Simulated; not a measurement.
Input of the run:

```
crystal:
  lattice:
    - [5.468436245, 0.0, 0.0]
    - [-2.7342181225, 4.7358047072, 0.0]
    - [0.0, 0.0, 31.1913150772]
  atoms:
    - { symbol: S, position: [0.3333935547, 0.3333334306, 0.2431192138] }
    - { symbol: S, position: [0.6666547993, 1.55145e-05, 0.2431192133] }
    - { symbol: S, position: [-2.62072e-05, 0.6666313641, 0.2431192149] }
    - { symbol: W, position: [0.6666843199, 0.6667320962, 0.2936777631] }
    - { symbol: W, position: [6.90736e-05, 0.3333164925, 0.2936776824] }
    - { symbol: W, position: [0.3332687298, -6.82518e-05, 0.2936777633] }
    - { symbol: S, position: [0.3334299647, 0.3333489388, 0.3441166068] }
    - { symbol: S, position: [0.6666403587, 3.85711e-05, 0.3441166145] }
    - { symbol: S, position: [-4.82444e-05, 0.6665928608, 0.3441166099] }
    - { symbol: S, position: [8.1878e-06, -6.5594e-06, 0.4371050654] }
    - { symbol: S, position: [0.3333410661, 0.6666593156, 0.4371906097] }
    - { symbol: S, position: [0.666674926, 0.3333264227, 0.4372616231] }
    - { symbol: W, position: [0.3322121411, 0.3330424255, 0.4874930885] }
    - { symbol: W, position: [0.6669585618, -0.0008525491, 0.4874930218] }
    - { symbol: W, position: [0.0008534915, 0.6677893198, 0.4874930322] }
    - { symbol: S, position: [7.4441e-06, -7.2098e-06, 0.539272613] }
    - { symbol: S, position: [0.3333416053, 0.6666604639, 0.5393579275] }
    - { symbol: S, position: [0.6666753393, 0.3333258918, 0.5372491411] }
basis:
  ecutwfc: 420
kpoints:
  mp_grid: { grid: [9, 9, 1] }
hamiltonian:
  xc: pbe
  dispersion: d3bj
scf:
  occupations: { method: gaussian, width: 0.1 }
output:
  forces: true
  stress: true
  eigenvalues: true
efield:
  axis: 3
  dipole_correction: true
  ramp_width: 0.04
```

Run as:
```bash
dft run input.yaml --threads 8 --pin off --max-ram 20480MiB --backend cpu --events-out ev --progress --plain --runs-dir out
```

What does the potential across the slab give for the band edges against vacuum?

From the vacuum level at the right face the ionisation potential is 5.17 eV and the electron affinity 3.83 eV; at the left face they are 5.27 and 3.92 eV. The slab's gap, their difference before rounding, is 1.35 eV. The vacuum levels differ by 0.09 eV, so the slab carries a dipole along its normal. The outermost atoms are 9.2 Å apart, which leaves 22.0 Å of vacuum in a cell 31.2 Å high.

The atoms aren't at rest in this cell (largest force 0.6 eV/Å), so the relaxed material can differ. Spin-orbit coupling is left out, which matters for W.

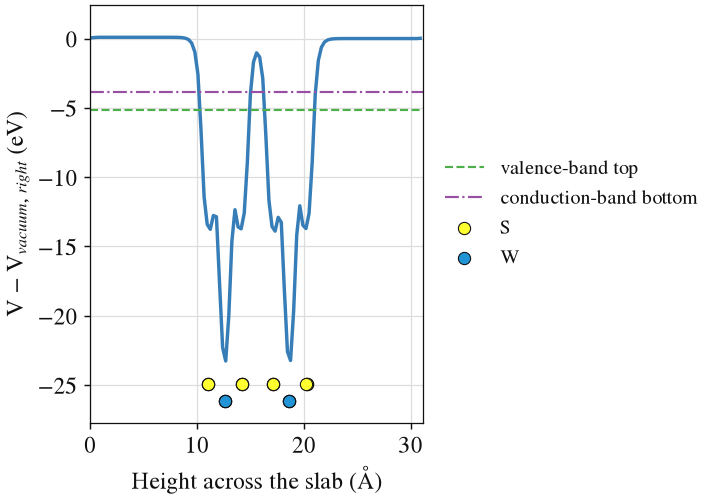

Plane-averaged electrostatic potential energy of an electron across the slab; circles at the bottom mark the heights of the atoms.

Timing: the PBE+D3(BJ) single point behind this (18 atoms in its input) needed 79 s (wall time) on 8 threads of Intel Xeon at 2.7 GHz, with a peak memory of 4.3 GiB. The host was shared, so the time is rough. The program was a development build.
